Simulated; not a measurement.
# CH8BNSi: one molecule under many settings

Aim: run CH8BNSi under a spread of inputs, and see what each costs and gives.

Program: an electronic-structure code, Gaussian basis. Level of theory: the settings change from run to run. These are calculated values, not measurements.

## Step 1: The geometry

The geometry comes from an earlier relaxation with PBE0-D4 in a triple-zeta def2 set; it is a stationary point, not always the lowest conformer.

SMILES `BCN[SiH3]`, 12 atoms, charge 0, spin multiplicity 1.

Atoms are counted from 1 here; the program's logs count them from 0.

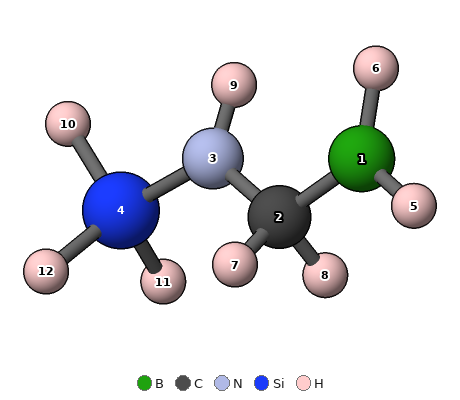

The structure; boron green, carbon dark grey, nitrogen light blue, silicon blue, hydrogen pink; atoms are numbered from 1 in the order of the file.

## Step 2: B3LYP/pcseg-2

Set apart from the defaults: charge +1, multiplicity 2, D4 dispersion.

File in.yaml:

```yaml
crystal:
  periodic: [false, false, false]
  atoms:
    - {symbol: B, position_ang: [-1.975172, 0.710161, 0.637604]}
    - {symbol: C, position_ang: [-0.774263, 0.296206, -0.241155]}
    - {symbol: N, position_ang: [0.448339, -0.095918, 0.416934]}
    - {symbol: Si, position_ang: [1.856084, -0.644130, -0.390345]}
    - {symbol: H, position_ang: [-2.971536, 1.099405, 0.102467]}
    - {symbol: H, position_ang: [-1.944642, 0.619679, 1.833398]}
    - {symbol: H, position_ang: [-0.596402, 1.105909, -0.969051]}
    - {symbol: H, position_ang: [-1.196499, -0.512470, -0.877437]}
    - {symbol: H, position_ang: [0.363395, -0.225765, 1.410589]}
    - {symbol: H, position_ang: [2.888498, -0.898330, 0.647296]}
    - {symbol: H, position_ang: [1.641676, -1.894027, -1.180472]}
    - {symbol: H, position_ang: [2.337423, 0.384080, -1.355730]}
basis:
  gaussian: {orbitals: pcseg-2}
total_charge: 1
magnetization: {spin_polarized: true, initial_magnetization: 1}
hamiltonian: {xc: {name: B3LYP}, dispersion: d4}
output: {forces: true}
```

Launch:

```bash
$ dft run in.yaml --threads 2 --pin off --events-out ev --progress --plain --max-ram 4352MiB
```

Output (excerpt; [...] marks lines left out):

```text
Functional definition: B3LYP
  name "B3LYP"
  cite "Stephens, Devlin, Chabalowski & Frisch, J. Phys. Chem. 98, 11623 (1994) doi:10.1021/j100096a001"
  cite "Becke, Phys. Rev. A 38, 3098 (1988) doi:10.1103/PhysRevA.38.3098"
  cite "Lee, Yang & Parr, Phys. Rev. B 37, 785 (1988) doi:10.1103/PhysRevB.37.785"
  cite "Vosko, Wilk & Nusair, Can. J. Phys. 58, 1200 (1980) doi:10.1139/p80-159"
[...]
1189 factors; their error is unknown
[...]
mean field -11204.66227847 eV, -411.7637439409 hartree, gradient 1.7e-5 eV, S^2 0.756008; 0 other end points of the search recorded, 0 dependent functions left out
[...]
reference -11204.66260066 eV, -411.7637557811 hartree; 20, 19 occupied and 216, 217 virtual orbitals, 1189 factors
Total energy: -11204.95238091 eV, -411.7744050089 hartree
Atom 0 at    -1.975172     0.710161     0.637604 Å, force    -0.910976     0.269194     0.830303 eV/Å
Atom 1 at    -0.774263     0.296206    -0.241155 Å, force    -0.391999     0.525857    -0.109575 eV/Å
Atom 2 at     0.448339    -0.095918     0.416934 Å, force    -1.910156     0.045610    -0.396425 eV/Å
Atom 3 at     1.856084    -0.644130    -0.390345 Å, force     3.379473    -0.717123    -0.983168 eV/Å
Atom 4 at    -2.971536     1.099405     0.102467 Å, force     0.348347    -0.119467     0.040659 eV/Å
Atom 5 at    -1.944642     0.619679     1.833398 Å, force     0.115256    -0.004057    -0.264920 eV/Å
Atom 6 at    -0.596402     1.105909    -0.969051 Å, force     0.358210    -0.278649    -0.123857 eV/Å
Atom 7 at    -1.196499    -0.512470    -0.877437 Å, force     0.452131    -0.091243    -0.009324 eV/Å
Atom 8 at     0.363395    -0.225765     1.410589 Å, force    -0.099910     0.062891     0.719358 eV/Å
Atom 9 at     2.888498    -0.898330     0.647296 Å, force    -0.382499     0.096951    -0.052105 eV/Å
Atom 10 at     1.641676    -1.894027    -1.180472 Å, force    -0.536999     0.142072     0.188541 eV/Å
Atom 11 at     2.337423     0.384080    -1.355730 Å, force    -0.420877     0.067962     0.160514 eV/Å
Dipole moment:    -0.058631    -0.053101     0.026599 e Å
```

Wall time 5 s (2 threads of Intel Xeon 6975P-C, shared host); peak memory 0.65 GiB.

Largest force 3.592 eV/Å, ⟨S²⟩ 0.756.

## Step 3: wB97M-V/6-31++G**

Edit in.yaml of step 2 so:

```diff
@@ -16,6 +16,4 @@
 basis:
-  gaussian: {orbitals: pcseg-2}
-total_charge: 1
-magnetization: {spin_polarized: true, initial_magnetization: 1}
-hamiltonian: {xc: {name: B3LYP}, dispersion: d4}
+  gaussian: {orbitals: "6-31++G**"}
+hamiltonian: {xc: {name: wB97M-V}}
 output: {forces: true}
```

The command is unchanged.

Output (excerpt; [...] marks lines left out):

```text
Functional definition: wB97M-V
  name "wB97M-V"
  cite "Mardirossian & Head-Gordon, J. Chem. Phys. 144, 214110 (2016) doi:10.1063/1.4952647"
  cite "Becke, J. Chem. Phys. 107, 8554 (1997) doi:10.1063/1.475007"
  cite "Vydrov & Van Voorhis, J. Chem. Phys. 133, 244103 (2010) doi:10.1063/1.3521275"
  # Of w^i u^j: cxij and so on, Table III.
[...]
  gx(w, u) = 1 - cx + cx01*u + cx10*w
  gss(w, u) = css00 + css04*u^4 + css10*w + css20*w^2 + css43*w^4*u^3
  gos(w, u) = cos00 + cos10*w + (cos20 + cos21*u)*w^2 + (cos60 + cos61*u)*w^6
[...]
      + integral(e_c_pw_mod_opposite_spin*gos(b97_w_opposite, b97_u_opposite)) + vv10(b, c)
1153 factors; integrals over basis functions are off by at most 1.4e-3 eV
343 factors; integrals over basis functions are off by at most 2.2e-5 eV
[...]
Atom 2 at     0.448339    -0.095918     0.416934 Å, force    -0.071652     0.046137     0.219116 eV/Å
Atom 3 at     1.856084    -0.644130    -0.390345 Å, force     0.470419    -0.160703    -0.238587 eV/Å
Atom 4 at    -2.971536     1.099405     0.102467 Å, force     0.047713    -0.020921     0.028914 eV/Å
Atom 5 at    -1.944642     0.619679     1.833398 Å, force     0.001171     0.002209    -0.060007 eV/Å
Atom 6 at    -0.596402     1.105909    -0.969051 Å, force     0.017767     0.056040    -0.016357 eV/Å
Atom 7 at    -1.196499    -0.512470    -0.877437 Å, force    -0.005736    -0.041238    -0.006909 eV/Å
Atom 8 at     0.363395    -0.225765     1.410589 Å, force    -0.000011    -0.015993     0.206909 eV/Å
Atom 9 at     2.888498    -0.898330     0.647296 Å, force    -0.056585     0.011564    -0.051925 eV/Å
Atom 10 at     1.641676    -1.894027    -1.180472 Å, force    -0.003590     0.057690     0.033471 eV/Å
Atom 11 at     2.337423     0.384080    -1.355730 Å, force    -0.030844    -0.044659     0.040866 eV/Å
Dipole moment:    -0.140502     0.000148     0.050223 e Å
```

Wall time 5 s (2 threads of Intel Xeon 6975P-C, shared host).

Largest force 0.551 eV/Å, dipole 0.72 D.

## Step 4: RPBE/def2-SVP

Set apart from the defaults: charge +1, multiplicity 2, restricted open-shell orbitals, D3(BJ) dispersion, relativity set to scalar, high accuracy, the search for lower states set to off.

Edit in.yaml of step 3 so:

```diff
@@ -16,4 +16,7 @@
 basis:
-  gaussian: {orbitals: "6-31++G**"}
-hamiltonian: {xc: {name: wB97M-V}}
-output: {forces: true}
+  gaussian: {orbitals: def2-SVP}
+total_charge: 1
+magnetization: {spin_polarized: false, initial_magnetization: 1}
+hamiltonian: {xc: {name: RPBE}, dispersion: d3bj, pseudopotentials: {relativity: scalar}}
+accuracy: high
+scf: {lower_state_search: off}
```

Launched as before.

Output (excerpt; [...] marks lines left out):

```text
Functional definition: RPBE
  name "RPBE"
  cite "Hammer, Hansen & Nørskov, Phys. Rev. B 59, 7413 (1999) doi:10.1103/PhysRevB.59.7413"
  cite "Perdew, Burke & Ernzerhof, Phys. Rev. Lett. 77, 3865 (1996) doi:10.1103/PhysRevLett.77.3865"
[...]
2425 factors; integrals over basis functions are off by at most 9.3e-9 eV
[...]
mean field -11212.49144541 eV, -412.0514605190 hartree, gradient 9.8e-8 eV, S^2 0.750000; 0 other end points of the search recorded, 0 dependent functions left out
reference -11212.49144954 eV, -412.0514606710 hartree; 20, 19 occupied and 80, 81 virtual orbitals, 2425 factors
Total energy: -11213.66880624 eV, -412.0947277315 hartree
Relativity: scalar
Checks for a lower state left out: stability, starts, cluster_reference, orbital_swaps, neighbouring_geometries, increment
```

Wall time 2.9 s (2 threads of Intel Xeon 6975P-C, shared host).

## Step 5: B2GP-PLYP/STO-3G

This run has atoms shaken by 0.15 Å, the search for lower states set to off.

File in.yaml:

```yaml
crystal:
  periodic: [false, false, false]
  atoms:
    - {symbol: B, position_ang: [-2.037593, 0.342077, 0.637081]}
    - {symbol: C, position_ang: [-0.586799, 0.151258, -0.299143]}
    - {symbol: N, position_ang: [0.512410, -0.157371, 0.516056]}
    - {symbol: Si, position_ang: [2.093707, -0.405011, -0.741402]}
    - {symbol: H, position_ang: [-2.873526, 1.080819, -0.090888]}
    - {symbol: H, position_ang: [-2.082977, 0.366057, 1.855387]}
    - {symbol: H, position_ang: [-0.645588, 0.838395, -1.129222]}
    - {symbol: H, position_ang: [-1.185903, -0.780067, -0.867399]}
    - {symbol: H, position_ang: [0.078419, -0.423636, 1.595848]}
    - {symbol: H, position_ang: [2.893954, -0.695654, 0.505302]}
    - {symbol: H, position_ang: [1.657894, -1.664444, -1.229374]}
    - {symbol: H, position_ang: [2.328117, 0.488188, -1.196256]}
basis:
  gaussian: {orbitals: STO-3G}
hamiltonian: {xc: {name: B2GP-PLYP}}
scf: {lower_state_search: off}
```

Same command.

Output (excerpt; [...] marks lines left out):

```text
Functional definition: B2GP-PLYP
  name "B2GP-PLYP"
  cite "Karton, Tarnopolsky, Lamère, Schatz & Martin, J. Phys. Chem. A 112, 12868 (2008) doi:10.1021/jp801805p"
  cite "Becke, Phys. Rev. A 38, 3098 (1988) doi:10.1103/PhysRevA.38.3098"
  cite "Lee, Yang & Parr, Phys. Rev. B 37, 785 (1988) doi:10.1103/PhysRevB.37.785"
[...]
414 factors; integrals over basis functions are off by at most 8.2e-5 eV
[...]
mean field -11054.60715706 eV, -406.2493199401 hartree, gradient 5.8e-6 eV, S^2 0.000000; 0 other end points of the search recorded, 0 dependent functions left out
8 core orbitals not correlated: weight in the atoms' cores, before any rotation towards them, 1.000 or more for the frozen orbitals, at most 0.000 for the correlated occupied ones
reference -11054.60724983 eV, -406.2493233493 hartree; 12, 12 occupied and 12, 12 virtual orbitals, 414 factors
second order -6.31035512 eV of doubles, -0.00000000 eV of singles
Total energy: -11056.87897767 eV, -406.3328078077 hartree
Checks for a lower state left out: stability, starts, cluster_reference, orbital_swaps, neighbouring_geometries, increment
```

It took 0.3 s on 2 threads of Intel Xeon 6975P-C, shared host.

## Step 6: PBE0-DH/def2-SVPD

File in.yaml:

```yaml
crystal:
  periodic: [false, false, false]
  atoms:
    - {symbol: B, position_ang: [-1.975172, 0.710161, 0.637604]}
    - {symbol: C, position_ang: [-0.774263, 0.296206, -0.241155]}
    - {symbol: N, position_ang: [0.448339, -0.095918, 0.416934]}
    - {symbol: Si, position_ang: [1.856084, -0.644130, -0.390345]}
    - {symbol: H, position_ang: [-2.971536, 1.099405, 0.102467]}
    - {symbol: H, position_ang: [-1.944642, 0.619679, 1.833398]}
    - {symbol: H, position_ang: [-0.596402, 1.105909, -0.969051]}
    - {symbol: H, position_ang: [-1.196499, -0.512470, -0.877437]}
    - {symbol: H, position_ang: [0.363395, -0.225765, 1.410589]}
    - {symbol: H, position_ang: [2.888498, -0.898330, 0.647296]}
    - {symbol: H, position_ang: [1.641676, -1.894027, -1.180472]}
    - {symbol: H, position_ang: [2.337423, 0.384080, -1.355730]}
basis:
  gaussian: {orbitals: def2-SVPD}
hamiltonian: {xc: {name: PBE0-DH}}
output: {forces: true}
```

Same command.

Output (excerpt; [...] marks lines left out):

```text
Functional definition: PBE0-DH
  name "PBE0-DH"
  cite "Brémond & Adamo, J. Chem. Phys. 135, 024106 (2011) doi:10.1063/1.3604569"
  cite "Perdew, Burke & Ernzerhof, Phys. Rev. Lett. 77, 3865 (1996) doi:10.1103/PhysRevLett.77.3865"
[...]
1458 factors; integrals over basis functions are off by at most 1.0e-3 eV
[...]
mean field -11195.67152064 eV, -411.4333396848 hartree, gradient 3.6e-6 eV, S^2 0.000000; 0 other end points of the search recorded, 0 dependent functions left out
8 core orbitals not correlated: weight in the atoms' cores, before any rotation towards them, 1.000 or more for the frozen orbitals, at most 0.000 for the correlated occupied ones
reference -11195.67154533 eV, -411.4333405923 hartree; 12, 12 occupied and 128, 128 virtual orbitals, 1458 factors
second order -17.65685473 eV of doubles, -0.00000000 eV of singles
[...]
Atom 2 at     0.448339    -0.095918     0.416934 Å, force    -0.489149     0.146991     0.150860 eV/Å
Atom 3 at     1.856084    -0.644130    -0.390345 Å, force     0.388885    -0.135204    -0.196995 eV/Å
Atom 4 at    -2.971536     1.099405     0.102467 Å, force    -0.127402     0.049559    -0.065173 eV/Å
Atom 5 at    -1.944642     0.619679     1.833398 Å, force    -0.000633    -0.009922     0.135505 eV/Å
Atom 6 at    -0.596402     1.105909    -0.969051 Å, force     0.003246     0.068686    -0.048118 eV/Å
Atom 7 at    -1.196499    -0.512470    -0.877437 Å, force    -0.021053    -0.037428    -0.025197 eV/Å
Atom 8 at     0.363395    -0.225765     1.410589 Å, force     0.034122    -0.003720     0.063525 eV/Å
Atom 9 at     2.888498    -0.898330     0.647296 Å, force     0.013074    -0.004257     0.004361 eV/Å
Atom 10 at     1.641676    -1.894027    -1.180472 Å, force    -0.009577    -0.013889    -0.005909 eV/Å
Atom 11 at     2.337423     0.384080    -1.355730 Å, force     0.004616     0.013459    -0.011394 eV/Å
Dipole moment:    -0.135052     0.003488     0.053558 e Å
```

It took 6 s on 2 threads of Intel Xeon 6975P-C, shared host; peak memory 0.55 GiB.

Largest force 0.533 eV/Å, dipole 0.70 D.

(Part 1 of 2 ends here.)
